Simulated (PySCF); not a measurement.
**H2CO (formaldehyde) at CCSD(T)/STO-3G**

What is the vertical ionisation energy of H2CO (formaldehyde) at CCSD(T)/STO-3G? Input form: a Python script.

Program for the calculation: PySCF 2.14.0.

6 further runs of the same task are left out: 6 set aside as unsound or not needed.

**What was measured.**

From NIST CCCBDB, for the gas: vertical ionisation energy 10.88 eV.

The results are compared with them further down.

## 1. The molecule

The species is H2CO (4 atoms), meant as a singlet with charge 0. As SMILES, `C=O`. Geometry: relaxed at PBE0-D4/def2-TZVP.

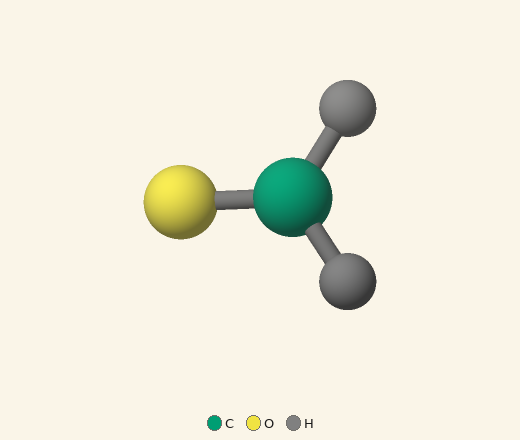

Viewed from a chosen angle; carbon teal, oxygen yellow, hydrogen grey.

## 2. A single-point energy at CCSD(T)/STO-3G

The input, start.xyz:

```xyz
4
CH2O
C     -0.002800    -0.002200    -0.003300
O      0.692000     0.544400     0.801300
H     -0.544800     0.559700    -0.790500
H     -0.144300    -1.101900    -0.007500
```

The input, calc.py:

```python
from pyscf import gto, scf, cc

mol = gto.Mole()
mol.atom = 'start.xyz'
mol.basis = 'sto-3g'
mol.verbose = 3
mol.max_memory = 1860
mol.build()

myscf = scf.RHF(mol)
myscf.conv_tol = 1e-10
myscf.kernel()
if not myscf.converged:
    myscf = myscf.newton().run(myscf.mo_coeff, myscf.mo_occ)

mycc = cc.CCSD(myscf, frozen=2)
mycc.kernel()
e_t = mycc.ccsd_t()
etot = mycc.e_tot + e_t
print('Final energy', etot)
```

The run is started by

```bash
$ OMP_NUM_THREADS=1 python calc.py
```

The log of the run:

```text
converged SCF energy = -112.353177641695
E(CCSD) = -112.4926535261155  E_corr = -0.1394758844206102
CCSD(T) correction = -0.00190533117888123
Final energy -112.49455885729434
```

Run time: 0.52 s. Hardware: 1 thread of Arm Neoverse V2, shared host; peak memory 0.1 GiB.

## 3. The doublet cation at the same level

The input, run.py:

```python
from pyscf import gto, scf, cc

mol = gto.Mole()
mol.atom = [
    ('C', (-0.002800, -0.002200, -0.003300)),
    ('O', (0.692000, 0.544400, 0.801300)),
    ('H', (-0.544800, 0.559700, -0.790500)),
    ('H', (-0.144300, -1.101900, -0.007500)),
]
mol.spin = 1
mol.basis = 'sto-3g'
mol.charge = 1
mol.max_memory = 1860
mol.verbose = 3
mol.build()

mf = scf.UHF(mol)
mf.conv_tol = 1e-10
mf.kernel()
if not mf.converged:
    mf = mf.newton().run(mf.mo_coeff, mf.mo_occ)

mycc = cc.CCSD(mf, frozen=2)
mycc.kernel()
e_t = mycc.ccsd_t()
e_final = mycc.e_tot + e_t
print('E = %.10f Eh' % e_final)
```

The run is started by

```bash
$ OMP_NUM_THREADS=1 python run.py
```

The log of the run:

```text
converged SCF energy = -112.081109051489  <S^2> = 0.84293741  2S+1 = 2.0908729
E(UCCSD) = -112.2012797728505  E_corr = -0.1201707213616083
UCCSD(T) correction = -0.00256300487895713
E = -112.2038427777 Eh
```

Run time: 0.54 s. Hardware: 1 thread of Arm Neoverse V2, shared host; peak memory 0.1 GiB.

## 4. Results

At CCSD(T)/STO-3G, 2 core orbitals frozen:

| quantity | value |
| --- | --- |
| singlet H2CO: total energy | -112.49456 Eh |
| singlet H2CO: dipole moment (Hartree–Fock density) | 1.50 D |
| singlet H2CO: HOMO energy (Hartree–Fock orbitals) | -9.58 eV |
| singlet H2CO: LUMO energy (Hartree–Fock orbitals) | 7.91 eV |
| singlet H2CO: HOMO–LUMO gap (Hartree–Fock orbitals) | 17.49 eV |
| singlet H2CO: correlation energy (2 core orbitals frozen) | -141.4 mEh |
| singlet H2CO: (T) correction | -1.91 mEh |
| singlet H2CO: T1 diagnostic | 0.010 |
| doublet cation: total energy | -112.20384 Eh |
| doublet cation: HOMO energy (Hartree–Fock orbitals) (highest over α and β) | -23.51 eV |
| doublet cation: LUMO energy (Hartree–Fock orbitals) (lowest over α and β) | -5.27 eV |
| doublet cation: correlation energy (2 core orbitals frozen) | -122.7 mEh |
| doublet cation: (T) correction | -2.56 mEh |
| doublet cation: ⟨S²⟩ of the reference determinant | 0.843 |
| doublet cation: T1 diagnostic | 0.040 |
| vertical ionisation energy (to the doublet cation) | 7.911 eV |

In words: The vertical ionisation energy comes to 7.91 eV (182 kcal/mol). The measured vertical value is 10.88 eV (NIST CCCBDB): this level is 2.97 eV (27 %) too low. In a minimal basis such a difference can be off by several eV, whatever the method. The triples (singlet H2CO) make up 1.3 % of the correlation energy. The triples (doublet cation) make up 2.1 % of the correlation energy.
